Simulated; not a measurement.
## SnS2 (P6_3mc): converging the G0W0 gap

How do accuracy and time trade against each other in G0W0 on SnS2 (P6_3mc)?

Calculated with an electronic-structure code; G0W0 on LDA, plane waves, PAW.

## Step 1: The structure

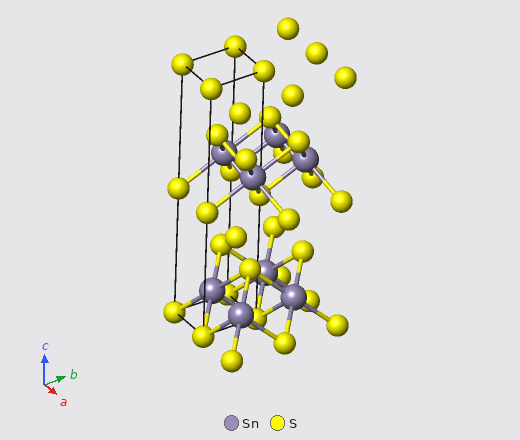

The starting structure, seen slightly off an axis (tin purple, sulfur yellow). 2×2×1 cells are drawn. Bonds to atoms that aren't drawn are left out. Some periodic images of atoms are drawn too.

Coordinates:

```cif
data_structure
_symmetry_space_group_name_H-M 'P6_3mc'
_symmetry_Int_Tables_number 186
_cell_length_a 3.6330
_cell_length_b 3.6330
_cell_length_c 11.4302
_cell_angle_alpha 90.000
_cell_angle_beta 90.000
_cell_angle_gamma 120.000
_cell_volume 130.65
loop_
_atom_site_label
_atom_site_type_symbol
_atom_site_symmetry_multiplicity
_atom_site_Wyckoff_symbol
_atom_site_fract_x
_atom_site_fract_y
_atom_site_fract_z
_atom_site_occupancy
Sn1 Sn 2 b 0.33333 0.66667 0.62510 1
S1 S 2 b 0.66667 0.33333 0.75324 1
S2 S 2 a 0.00000 0.00000 0.99666 1
```

The structure was relaxed with LDA. This is not the form that SnS2 usually takes at ambient conditions. The runs that relaxed it are not among those shown. The default PAW set here is soft_2. Its files were made with PBE.

## Step 2: 137 empty bands, screening to 60 eV

Now the one-shot GW correction: screening in the RPA, then the self-energy of the levels asked for.

File input.yaml:

```yaml
crystal:
  lattice:
    - [3.6329521129, 0.0, 0.0]
    - [-1.8164760564, 3.1462288205, 0.0]
    - [0.0, 0.0, 11.4301507373]
  atoms:
    - { symbol: Sn, position: [0.3333333333, 0.6666666667, 0.6251043855] }
    - { symbol: Sn, position: [0.6666666667, 0.3333333333, 0.1251043855] }
    - { symbol: S, position: [0.6666666667, 0.3333333333, 0.7532371345] }
    - { symbol: S, position: [0.3333333333, 0.6666666667, 0.2532371345] }
    - { symbol: S, position: [0.0, 0.0, -0.00333952] }
    - { symbol: S, position: [0.0, 0.0, 0.49666048] }
kpoints:
  mp_grid: { grid: [6, 6, 2] }
hamiltonian:
  xc: lda
scf:
  occupations: { method: fixed }
gw:
  n_empty_bands: 137
  ecut_chi: 60
  qp_bands: [v2, c2]
  qp_kpoints: band_edges
  screening: { model: contour_deformation }
```

Run with:

```
> dft run input.yaml --threads 3 --pin off --max-ram 92160MiB --backend cuda --events-out ev --progress --plain --runs-dir out --devices 1 --max-vram 13GiB
```

Numbers of over 12 decimals in the logs are rounded to 6 here.

The program printed:

```text
GPUs: using 1 of 1 available (devices: 1).
Engine: dft, x86_64-unknown-linux-gnu
Pseudopotentials: kind: paw
Pseudopotential: Sn, paw, valence charge 14, recommended cutoff 420 eV (normal), Sn.paw
Pseudopotential: S, paw, valence charge 6, recommended cutoff 420 eV (normal), S.paw
Functional definition: SPW92
  exchange = slater_x
  correlation = pw_c
device memory: the entry about to start is reckoned to put 1.1 GiB on a device that reports 56.6 GiB free (of which the cap on the GPU budget leaves the run 13.0 GiB)
GPU FFT provider: cuFFT
GPU libraries: cuBLAS 13.8.2, cuFFT 12.4.0, cuSOLVER 12.3.4
Crystal: 6 atoms, lattice volume = 130.648 Å³
Basis set: ecut = 420 eV, 2499 PW (Γ)
Bands: 32, of which v1, the nominal top of the filled ones, is band 26 counted from 1 (25 counted from 0)
Symmetry: 12 space group operations
Space group: P63mc (ITA 186), of the structure as read, at distance tolerance 5.1e-5 Å
k-points: 14 of 72
Non-local potential: Sn, projectors of the file, l = 0: 2, l = 1: 2, l = 2: 2, l = 3: 2
Non-local potential: S, projectors of the file, l = 0: 2, l = 1: 2, l = 2: 2
PAW form: soft (Blöchl's): semilocal exchange-correlation on the pseudo side does not see the compensation charge
PAW frozen core: Sn, regenerated for the run's functional, and the local potential with it (the file was generated under x = pbe(κ = 0.804, μ = 0.219515), c = pbe(β = 0.066725))
PAW frozen core: S, regenerated for the run's functional, and the local potential with it (the file was generated under x = pbe(κ = 0.804, μ = 0.219515), c = pbe(β = 0.066725))
PAW one-centre angular grid: Sn, 590 points (default); XC on 64 Gauss nodes
PAW one-centre angular grid: S, 110 points (default); XC on 64 Gauss nodes
Initial density: superposition of atomic densities (neutral atoms: chi_scale 0, normalization atom), corrected by the library's trained network
Initial wavefunctions: pseudopotential atomic-orbital guess
GPU buffer pool allocated for 50000 grid points (all kernels)
GPU transforms: local potential and band sums: pruned to the plane-wave sphere, on 25×25×80
Functional: x = slater, c = lda
SCF iter   1: F=—  HF=-15239.608935 eV  |F-HF|=—  |Δ(HF+E_count)|=         —  Δρ=7.91e-3  dr2=8.35e-2  ethr=1.77e-3  ⟨swp⟩=4.1  Hψ=1650  notcnv=0  defer=56
preconditioner: auto → Resta (q_TF=auto, 2.340 Å⁻¹)  ε∞=3.3  [insulator: Δε(μ)=0.792 eV  Ē_g=15.468 eV  n_scr=38 (ndim 8)  ℏωp=23.4 eV  f_vac=0.017  ε∞_Penn≈3.3]
SCF iter   2: F=—  HF=-15239.586872 eV  |F-HF|=—  |Δ(HF+E_count)|=   2.21e-2  Δρ=3.50e-3  dr2=1.08e-2  ethr=1.61e-4  ⟨swp⟩=2.4  Hψ=678  notcnv=0  defer=56
SCF iter   3: F=—  HF=-15239.583695 eV  |F-HF|=—  |Δ(HF+E_count)|=   3.18e-3  Δρ=7.28e-4  dr2=5.38e-4  ethr=2.08e-5  ⟨swp⟩=2.0  Hψ=812  notcnv=0  defer=56
SCF iter   4: F=—  HF=-15239.583586 eV  |F-HF|=—  |Δ(HF+E_count)|=   1.09e-4  Δρ=1.82e-4  dr2=4.24e-5  ethr=1.04e-6  ⟨swp⟩=2.9  Hψ=847  notcnv=0  defer=56
SCF iter   5: F=—  HF=-15239.583579 eV  |F-HF|=—  |Δ(HF+E_count)|=   6.34e-6  Δρ=3.92e-5  dr2=2.49e-6  ethr=8.15e-8  ⟨swp⟩=2.4  Hψ=807  notcnv=0  defer=43
SCF iter   6: F=—  HF=-15239.583580 eV  |F-HF|=—  |Δ(HF+E_count)|=   6.88e-7  Δρ=1.10e-5  dr2=1.99e-7  ethr=4.78e-9  ⟨swp⟩=2.5  Hψ=808  notcnv=0  defer=43
SCF iter   7: F=-15239.583580 eV  HF=-15239.583580 eV  |F-HF|=3.87e-8  |Δ(HF+E_count)|=   9.74e-9  Δρ=4.50e-6  dr2=5.25e-8  ethr=1.92e-10  ⟨swp⟩=9.4  Hψ=1724  notcnv=0
SCF 1 converged in 7 iterations: F = -15239.583580 eV  dr2 = 5.25e-8
  greatest PAW one-centre occupation: 0.994 electrons in one spin orbital (limit 2), on the Sn atom at site 1 (counted from 0), in its partial waves of l = 2
device memory: the entry about to start is reckoned to put 1.2 GiB (of the 1.3 GiB reckoned in all, the device holds 0.1 GiB already) on a device that reports 57.0 GiB free (of which the cap on the GPU budget leaves the run 12.9 GiB)
NSCF: frozen V_eff on 14 k-points, pencils in batches of 32, up to order 128
the band table was solved once the SCF had ended and its energy, with any forces and stress, was formed, with the checks that follow a solve (1822 applications of the Hamiltonian). They found nothing against the state; the energy, forces and stress were not computed again (output.eigenvalues in the input reference)
device memory: the entry about to start is reckoned to put 4.3 GiB on a device that reports 57.1 GiB free (of which the cap on the GPU budget leaves the run 13.0 GiB)
NSCF: frozen V_eff on 14 k-points
G₀W₀ screening: q 1/14
[... further progress lines ...]
SCF converged after 7 iterations
Free energy (F): -15239.583580 eV
Harris-Foulkes:  -15239.583580 eV  (|F-HF|=3.87e-8)
Internal energy: -15239.583580 eV  (E = F + TS)
E sigma→0 (E₀):  -15239.583580 eV
Fermi energy:    6.978454 eV
--- Per-component energies (eV) ---
  E_band       = -223.518677
  E_kinetic    = 806.701743
  E_local      = -3017.105431  (includes V_loc(G=0)·N_el)
  E_nonlocal   = 66.712557
  E_hartree    = 1608.096578
  E_xc         = -1140.108244
  E_vxc        = -545.405343  (∫ρ·V_xc dr)
  E_paw        = -10276.770709  (= ΣΔE_a)
  E_vpaw       = -750.616114  (= ΣTr[D̂ρ^β])
  E_aug_tail   = 0.000005  (compensation charges beyond the density's cutoff)
  E_ewald      = -3288.572664
  E_core_change = 1.462587  (= ΣΔE_core)
  E_smearing   = -0.000000  (= −TS)
  E_closure    = 0.000000  (closes the sum)
  Σ components = -15239.583580   (vs F -15239.583580, Δ=0.00e0)
--- Band table (eV; the first three rows and the last of 14) ---
  k-point 0: bands = [... 22 lower, 6.4243, 6.6213, 6.6213, 6.9785, 8.5697, 9.9365, 10.2209, 10.4249, ... 2 higher]
  k-point 1: bands = [... 22 lower, 6.5408, 6.5408, 6.5408, 6.5408, 9.4229, 9.4229, 10.3139, 10.3139, ... 2 higher]
  k-point 2: bands = [... 22 lower, 5.6658, 6.4506, 6.7610, 6.9382, 9.4693, 9.6820, 11.1318, 11.4145, ... 2 higher]
  k-point 13: bands = [... 22 lower, 5.9191, 5.9191, 5.9245, 5.9245, 9.1825, 9.1825, 12.7071, 12.7071, ... 2 higher]
--- G₀W₀: contour deformation, 7 samples at zero and on the imaginary axis and 1 off it, 72 q-points, 137 empty bands' worth ---
  eigenvalues of the whole cell's RPA ε∞ on this k-mesh (on a slab, of 1 + 4πα/V) = 7.8971, 9.7005, 9.7005; static W/v taken at q = 0 is 0.109044
  bands read: the sum over 163 bands ends inside a degenerate multiplet in 9 slots, whose members it reads at an even weight; the widest, k=1: bands 163 to 166 (counted from 1) at 1/4 each
  gw.qp_kpoints: band_edges: 11 of 14 stored k-points solved, in 1 pass; an edge of the gap read off the rows below is read off those points alone
    valence top: of the k-points left out ik 11 came nearest to being solved in a further pass, in band 25 (counted from 1, as in the quasiparticle table): it holds the edge there only if its correction is more favourable than any solved in that band by at least 0.537 eV; those differ by 0.113 eV
    conduction bottom: of the k-points left out ik 10 came nearest to being solved in a further pass, in band 27 (counted from 1, as in the quasiparticle table): it holds the edge there only if its correction is more favourable than any solved in that band by at least 1.034 eV; those differ by 0.153 eV
    ik  band        ε_KS         Σx   Σc(E_QP)       V_xc       Z   E_QP_lin       E_QP  E_QP is
     0    25      6.6213   -18.3970     2.1661   -16.2759  0.7422     6.6663     6.6663  root
     0    26      6.9785   -18.5136     2.4188   -16.1024  0.7419     6.9860     6.9860  root
     0    27      8.5697   -12.0572    -3.2207   -16.2544  0.7837     9.5602     9.5460  root
     0    28      9.9365   -12.1754    -3.6038   -16.7802  0.7623    10.9631    10.9375  root
     1    25      6.5408   -18.3576     2.2009   -16.1973  0.7410     6.5814     6.5814  root
     1    26      6.5408   -18.3576     2.2009   -16.1973  0.7410     6.5814     6.5814  root
     1    27      9.4229   -12.5015    -3.2572   -16.7211  0.7707    10.4048    10.3853  root
     1    28      9.4229   -12.5015    -3.2572   -16.7211  0.7707    10.4048    10.3853  root
     2    25      6.7610   -18.3870     2.1608   -16.2762  0.7436     6.8110     6.8110  root
     2    26      6.9382   -18.4089     2.3876   -16.0191  0.7415     6.9360     6.9360  root
     2    27      9.4693   -11.6711    -3.4714   -16.1189  0.7638    10.4683    10.4457  root
     2    28      9.6820   -11.9165    -3.5243   -16.4219  0.7586    10.6876    10.6631  root
     3    25      6.6178   -18.2930     2.2147   -16.1156  0.7415     6.6551     6.6551  root
     3    26      6.6178   -18.2930     2.2147   -16.1156  0.7415     6.6551     6.6551  root
     3    27      9.5847   -11.7456    -3.4983   -16.2200  0.7611    10.5842    10.5609  root
     3    28      9.5847   -11.7456    -3.4983   -16.2200  0.7611    10.5842    10.5609  root
     4    25      6.6376   -18.1429     2.3918   -15.7244  0.7387     6.6109     6.6109  root
     4    26      6.6610   -18.3773     2.2094   -16.1956  0.7422     6.6888     6.6888  root
     4    27      8.3654   -10.8665    -3.1418   -14.8804  0.7745     9.2493     9.2376  root
     4    28      8.8663   -10.6375    -3.3950   -14.9181  0.7709     9.7678     9.7520  root
     5    25      6.4455   -18.2099     2.2851   -15.9339  0.7386     6.4546     6.4546  root
     5    26      6.4455   -18.2099     2.2851   -15.9339  0.7386     6.4546     6.4546  root
     5    27      8.6753   -10.9459    -3.2578   -15.0872  0.7709     9.5731     9.5588  root
     5    28      8.6753   -10.9459    -3.2578   -15.0872  0.7709     9.5731     9.5588  root
[...]
9    25      6.6767   -18.3068     2.3680   -15.9310  0.7396     6.6690     6.6690  root
     9    26      6.6767   -18.3068     2.3680   -15.9310  0.7396     6.6690     6.6690  root
     9    27      9.4937   -11.8177    -3.4816   -16.2694  0.7557    10.4890    10.4639  root
     9    28      9.4937   -11.8177    -3.4816   -16.2694  0.7557    10.4890    10.4639  root
    12    25      5.7740   -17.4591     2.5844   -14.8118  0.7214     5.7110     5.7111  root
    12    26      6.5831   -18.2943     2.3898   -15.8838  0.7380     6.5624     6.5625  root
    12    27      9.3950   -11.6289    -3.4559   -16.0236  0.7546    10.3568    10.3337  root
    12    28      9.3950   -11.6289    -3.4559   -16.0236  0.7546    10.3568    10.3337  root
```

The job ended after 16 s (1 × NVIDIA H100 80GB HBM3 (shared by 6 runs) with 3 threads of AMD EPYC 7R13 (Zen 3), shared host; peak memory 1.2 GiB).

The column dr2 measures how far the density is from self-consistency, as an energy; F and HF (Harris–Foulkes) agree once it is small.

This step gave:

| Property | Result |
| --- | --- |
| bands summed | 163 |
| RPA ε∞ on this mesh (eigenvalues) | 7.897, 9.701, 9.701 |
| plane waves in the screening matrix | 135 |
| q-points in the mesh | 72 |
| G0W0 gap on the mesh | 1.662 eV |
| k of the valence top | 0, 0, 0 |
| k of the conduction bottom | 0, -0.5, 0 |
| starting gap on the mesh | 0.8468 eV |
| Z at the valence top | 0.7419 |
| Z at the conduction bottom | 0.7779 |
| least direct G0W0 gap on the computed points | 2.054 eV |

The gap on the mesh goes from 0.85 eV to 1.66 eV, a correction of +0.82 eV. Between the two edge states, bare exchange in place of the xc potential would open the gap by 6.24 eV, and correlation takes back 5.43 eV.

## Step 3: 389 empty bands, screening to 120 eV

Another rung: the empty bands reach about as high as the screening cutoff, so the two stay in balance.

input.yaml: that of step 2 with these lines changed.

```diff
@@ -19,4 +19,4 @@
 gw:
-  n_empty_bands: 137
-  ecut_chi: 60
+  n_empty_bands: 389
+  ecut_chi: 120
   qp_bands: [v2, c2]
```

The program printed:

```text
GPUs: using 1 of 1 available (devices: 1).
[...]
GPU FFT provider: cuFFT
GPU libraries: cuBLAS 13.8.2, cuFFT 12.4.0, cuSOLVER 12.3.4
Crystal: 6 atoms, lattice volume = 130.648 Å³
Basis set: ecut = 420 eV, 2499 PW (Γ)
Bands: 32, of which v1, the nominal top of the filled ones, is band 26 counted from 1 (25 counted from 0)
Symmetry: 12 space group operations
[...]
k-points: 14 of 72
[...]
GPU buffer pool allocated for 50000 grid points (all kernels)
[...]
SCF iter   1: F=—  HF=-15239.608935 eV  |F-HF|=—  |Δ(HF+E_count)|=         —  Δρ=7.91e-3  dr2=8.35e-2  ethr=1.77e-3  ⟨swp⟩=4.1  Hψ=1650  notcnv=0  defer=56
[...]
SCF iter   7: F=-15239.583580 eV  HF=-15239.583580 eV  |F-HF|=3.87e-8  |Δ(HF+E_count)|=   9.74e-9  Δρ=4.50e-6  dr2=5.25e-8  ethr=1.92e-10  ⟨swp⟩=9.4  Hψ=1724  notcnv=0
SCF 1 converged in 7 iterations: F = -15239.583580 eV  dr2 = 5.25e-8
[...]
NSCF: frozen V_eff on 14 k-points, pencils in batches of 32, up to order 128
[...]
NSCF: frozen V_eff on 14 k-points
G₀W₀ screening: q 1/14
[... further progress lines ...]
SCF converged after 7 iterations
Free energy (F): -15239.583580 eV
[...]
Internal energy: -15239.583580 eV  (E = F + TS)
E sigma→0 (E₀):  -15239.583580 eV
Fermi energy:    6.978454 eV
[...]
--- Band table (eV; the first three rows and the last of 14) ---
  k-point 0: bands = [... 22 lower, 6.4243, 6.6213, 6.6213, 6.9785, 8.5697, 9.9365, 10.2209, 10.4249, ... 2 higher]
  k-point 1: bands = [... 22 lower, 6.5408, 6.5408, 6.5408, 6.5408, 9.4229, 9.4229, 10.3139, 10.3139, ... 2 higher]
  k-point 2: bands = [... 22 lower, 5.6658, 6.4506, 6.7610, 6.9382, 9.4693, 9.6820, 11.1318, 11.4145, ... 2 higher]
  k-point 13: bands = [... 22 lower, 5.9191, 5.9191, 5.9245, 5.9245, 9.1825, 9.1825, 12.7071, 12.7071, ... 2 higher]
[...]
0    25      6.6213   -18.3970     1.7990   -16.2759  0.7355     6.2971     6.2993  root
     0    26      6.9785   -18.5136     2.0268   -16.1024  0.7355     6.5912     6.5941  root
     0    27      8.5697   -12.0572    -3.6102   -16.2544  0.7782     9.1609     9.1567  root
     0    28      9.9365   -12.1754    -4.0071   -16.7802  0.7564    10.5420    10.5342  root
     1    25      6.5408   -18.3576     1.8364   -16.1973  0.7344     6.2146     6.2169  root
     1    26      6.5408   -18.3576     1.8364   -16.1973  0.7344     6.2146     6.2169  root
     1    27      9.4229   -12.5015    -3.6636   -16.7211  0.7649     9.9844     9.9790  root
     1    28      9.4229   -12.5015    -3.6636   -16.7211  0.7649     9.9844     9.9790  root
[...]
12    25      5.7740   -17.4591     2.2734   -14.8118  0.7159     5.3953     5.4001  root
    12    26      6.5831   -18.2943     2.0288   -15.8838  0.7317     6.1982     6.2015  root
    12    27      9.3950   -11.6289    -3.8380   -16.0236  0.7489     9.9585     9.9516  root
    12    28      9.3950   -11.6289    -3.8380   -16.0236  0.7489     9.9585     9.9516  root
```

Run time: 31 s. Hardware: 1 × NVIDIA H100 80GB HBM3 (shared by 6 runs) with 3 threads; peak memory 1.7 GiB.

This step gave:

```yaml
bands_summed: 415
rpa_eps_infinity_on_this_mesh_eigenvalues: 7.867, 9.537, 9.537
plane_waves_in_the_screening_matrix: 411
q_points_in_the_mesh: 72
g0w0_gap_on_the_mesh: 1.721 eV
k_of_the_valence_top: 0, 0, 0
k_of_the_conduction_bottom: 0, -0.5, 0
starting_gap_on_the_mesh: 0.8468 eV
z_at_the_valence_top: 0.7355
z_at_the_conduction_bottom: 0.7734
least_direct_g0w0_gap_on_the_computed_points: 2.086 eV
```

Against the run with 6×6×2 mesh, 137 empty bands, screening to 60 eV, the gap moves by +0.06 eV.

## Step 4: 839 empty bands, screening to 200 eV

input.yaml: that of step 3 with these lines changed.

```diff
@@ -19,4 +19,4 @@
 gw:
-  n_empty_bands: 389
-  ecut_chi: 120
+  n_empty_bands: 839
+  ecut_chi: 200.0
   qp_bands: [v2, c2]
```

The program printed:

```text
GPUs: using 1 of 1 available (devices: 1).
[...]
GPU FFT provider: cuFFT
GPU libraries: cuBLAS 13.8.2, cuFFT 12.4.0, cuSOLVER 12.3.4
Crystal: 6 atoms, lattice volume = 130.648 Å³
Basis set: ecut = 420 eV, 2499 PW (Γ)
Bands: 32, of which v1, the nominal top of the filled ones, is band 26 counted from 1 (25 counted from 0)
Symmetry: 12 space group operations
[...]
k-points: 14 of 72
[...]
1    28      9.4229   -12.5015    -3.8821   -16.7211  0.7637     9.7623     9.7605  root
[...]
12    25      5.7740   -17.4591     2.1231   -14.8118  0.7151     5.2398     5.2499  root
    12    26      6.5831   -18.2943     1.8533   -15.8838  0.7306     6.0186     6.0260  root
    12    27      9.3950   -11.6289    -4.0408   -16.0236  0.7477     9.7514     9.7488  root
    12    28      9.3950   -11.6289    -4.0408   -16.0236  0.7477     9.7514     9.7488  root
[key lines of the parts left out:]
SCF converged after 7 iterations
Free energy (F): -15239.583580 eV
Fermi energy:    6.978454 eV
```

Run time: 1.8 min. Hardware: 1 × NVIDIA H100 80GB HBM3 (shared by 6 runs) with 3 threads; peak memory 3.2 GiB; 3.1 min of CPU time.

This step gave:

* bands summed: 865
* RPA ε∞ on this mesh (eigenvalues): 7.867, 9.532, 9.532
* plane waves in the screening matrix: 837
* G0W0 gap on the mesh: 1.733 eV
* k of the valence top: 0, 0, 0
* k of the conduction bottom: 0, -0.5, 0
* starting gap on the mesh: 0.8468 eV
* least direct G0W0 gap on the computed points: 2.088 eV

Against the run with 6×6×2 mesh, 389 empty bands, screening to 120 eV, the gap moves by +0.012 eV.

(Part 1 of 2 ends here.)

[Paths, hosts, dates, memory and timing lines, banners, echoed tables and standing remarks are left out of the program output.]

[Logs are printed without paths, hosts, clocks, repeated set-up lines and the standing remarks that a program may print on its own settings, such as how far it seeks lower states.]

[Runs of the session that timed out or met a known fault of the program may be left out.]

[Cells called generated may have been cut or substituted from an entry of the Crystallography Open Database or the Materials Project.]

[Hosts, paths, dates, database ids (printed as entryN), source tags and the programs' standing remarks are cut or masked in the printed files.]
